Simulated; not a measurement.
## Run report: C3H11GeN, single-point calculation

- system: C3H11GeN
- method: RKS PBE0-D4/def2-SVP

The geometry comes from this level: PBE0-D4/def2-SVP.

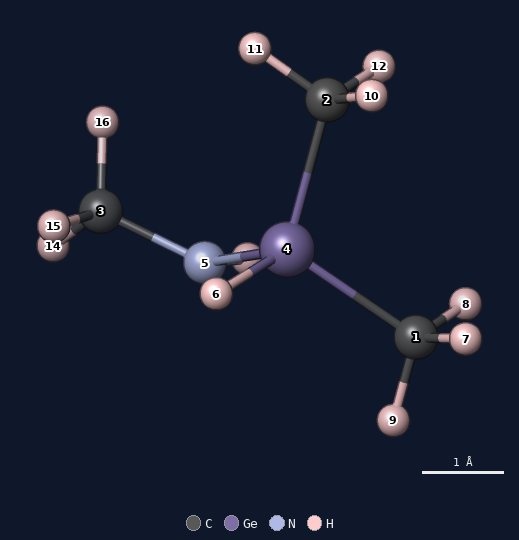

*The input geometry (ball-and-stick view, seen at a tilt; atoms are numbered from 1 in the order of the input). Sticks mark near contacts.*

Bond lengths as drawn: C–Ge 1.95 to 1.96 Å, C–H 1.10 to 1.11 Å, C–N 1.44 Å, Ge–H 1.55 Å, Ge–N 1.84 Å and H–N 1.02 Å.

**The input**
```yaml
crystal:
  periodic: [false, false, false]
  atoms:
    - {symbol: C, position_ang: [2.232706, 0.382675, -0.347545]}
    - {symbol: C, position_ang: [-0.648367, 1.797641, -0.303950]}
    - {symbol: C, position_ang: [-1.557506, -1.744881, 0.423343]}
    - {symbol: Ge, position_ang: [0.430261, 0.314553, 0.388144]}
    - {symbol: N, position_ang: [-0.249490, -1.343028, -0.031378]}
    - {symbol: H, position_ang: [0.439118, 0.381024, 1.933289]}
    - {symbol: H, position_ang: [2.735919, 1.315651, -0.053875]}
    - {symbol: H, position_ang: [2.202204, 0.343584, -1.447163]}
    - {symbol: H, position_ang: [2.827311, -0.467121, 0.016956]}
    - {symbol: H, position_ang: [-0.237678, 2.763092, 0.029582]}
    - {symbol: H, position_ang: [-1.686600, 1.725115, 0.053184]}
    - {symbol: H, position_ang: [-0.659631, 1.787447, -1.404536]}
    - {symbol: H, position_ang: [-0.055488, -1.646126, -0.980569]}
    - {symbol: H, position_ang: [-1.688224, -2.837623, 0.337936]}
    - {symbol: H, position_ang: [-1.672646, -1.500038, 1.492497]}
    - {symbol: H, position_ang: [-2.411880, -1.271956, -0.105936]}
basis:
  gaussian: {orbitals: def2-SVP, initial_orbitals: start.molden}
hamiltonian: {xc: pbe0, dispersion: d4}
scf: {omitted_lower_state_checks: [starts]}
output: {orbitals: {seedname: orbitals}}
```

Hardware: 4 threads of Arm Neoverse V1, 23 GiB of memory available, shared host.

Launched with:
```bash
dft run in.yaml --threads 4 --pin off --events-out ev --progress --plain --max-ram 4787MiB
```

**Output**
```
Functional definition: PBE0
  name "PBE0"
  cite "Adamo & Barone, J. Chem. Phys. 110, 6158 (1999) doi:10.1063/1.478522"
  cite "Perdew, Burke & Ernzerhof, Phys. Rev. Lett. 77, 3865 (1996) doi:10.1103/PhysRevLett.77.3865"
  parent pbe
  parameter a = 0.25
  parameter kappa = 0.804
  parameter beta = 0.06672455060314922
  exchange = (1 - a)*pbe_x(kappa = kappa, mu = beta*pi^2/3) + a*exact_x
  correlation = pbe_c(beta = beta)
these checks for a lower state are left out or cut short: starts
1674 factors; their error is unknown
mean field evaluation 1: about -61275.4375 eV, gradient 7.3e0 eV
mean field evaluation 2: about -61275.5808 eV, gradient 1.0e-1 eV
mean field evaluation 4: about -61275.6988 eV, gradient 1.5e-4 eV
mean field -61275.69881289 eV, -2251.8403972132 hartree, gradient 1.6e-5 eV, S^2 0.000000; 0 other end points of the search recorded, 0 dependent functions left out
reference -61275.69884437 eV, -2251.8403983700 hartree; 34, 34 occupied and 109, 109 virtual orbitals, 1674 factors
Total energy: -61275.96920230 eV, -2251.8503338408 hartree
Checks for a lower state left out: starts
```

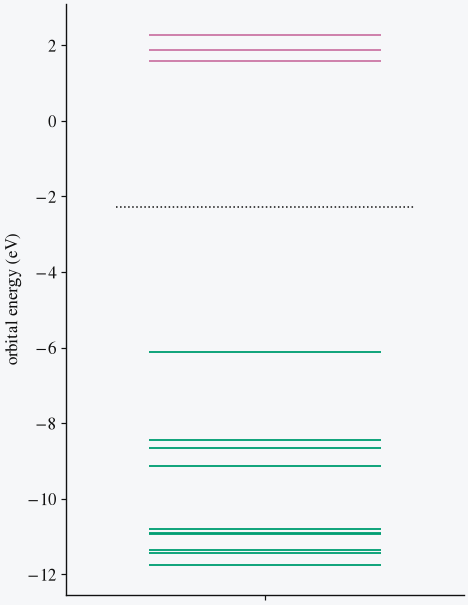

*Orbital energies near the frontier; the dotted line parts filled from empty levels, and levels within 0.02 eV of each other stand side by side.*

Highest filled −6.11 eV, lowest empty 1.57 eV, 7.68 eV apart.

**Key numbers**

- outcome: converged
- total energy: −61275.9692 eV
- mean-field energy: −61275.6988 eV
- dispersion energy: −0.2704 eV
- SCF solution under orbital rotations: stable
- HOMO: −6.11 eV
- LUMO: 1.57 eV
- wall time: 2 s (CPU time 7.5 s)
- peak memory: 0.41 GiB
